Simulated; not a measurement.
# Magnetic order in a calculation of NaTiS₂

NaTiS₂, trigonal, space group P3̄m1 (No. 164). Collinear spins, PBEsol+U. Arrows show the moments; their direction in space is only a way to draw them. Other atoms are drawn small. Thin lines mark a cell that repeats in the calculation.

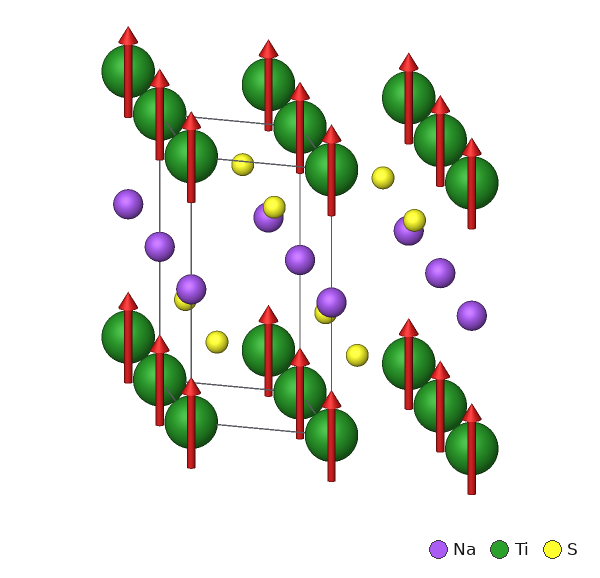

The Ti atoms carry 0.81 μB each, as the program attributes them to the atoms. The cell that ran holds one such atom, so the moments of all Ti atoms are parallel by construction. One run doesn't tell whether another order has a lower energy.

Cost of the run (SCF, PBEsol+U, spin-polarised, NaTiS2, 4 atoms, k-mesh 8×8×4, cutoff 420 eV): 25 s of wall time on 2 threads of Arm Neoverse V1, shared host.
